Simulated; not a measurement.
# How phonons limit the conductivity of BaRu₂As₂

BaRu₂As₂, tetragonal, space group I4/mmm (No. 139), with a = 4.144 Å and c = 12.048 Å. Computed with PBEsol: phonons by linear response on 4 × 4 × 4 wavevectors and couplings interpolated to a 20 × 20 × 20 mesh, at the computed lattice constants.

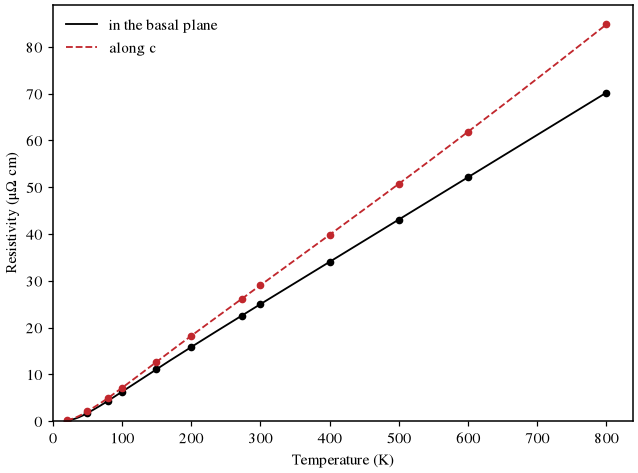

At 300 K scattering by phonons gives 25.0 μΩ cm in the basal plane and 29.0 μΩ cm along c. Above room temperature the resistivity in the basal plane rises as T to the power 1.05, almost in proportion to T. Between 20 and 50 K the resistivity rises as T to the power 3.2: fewer phonons are excited, and those that are scatter electrons through small angles. Impurities, defects and surfaces, which add to the resistivity of a real sample, are left out.

Measured cost: 4.8 min on 1 × NVIDIA GB200 with 16 threads of Arm Neoverse V2, shared host (DFPT phonons and electron-phonon coupling, PBEsol, BaAs2Ru2, 5 atoms, k-mesh 12×12×12, cutoff 420 eV, q-mesh 4×4×4, dense mesh 20×20×20).
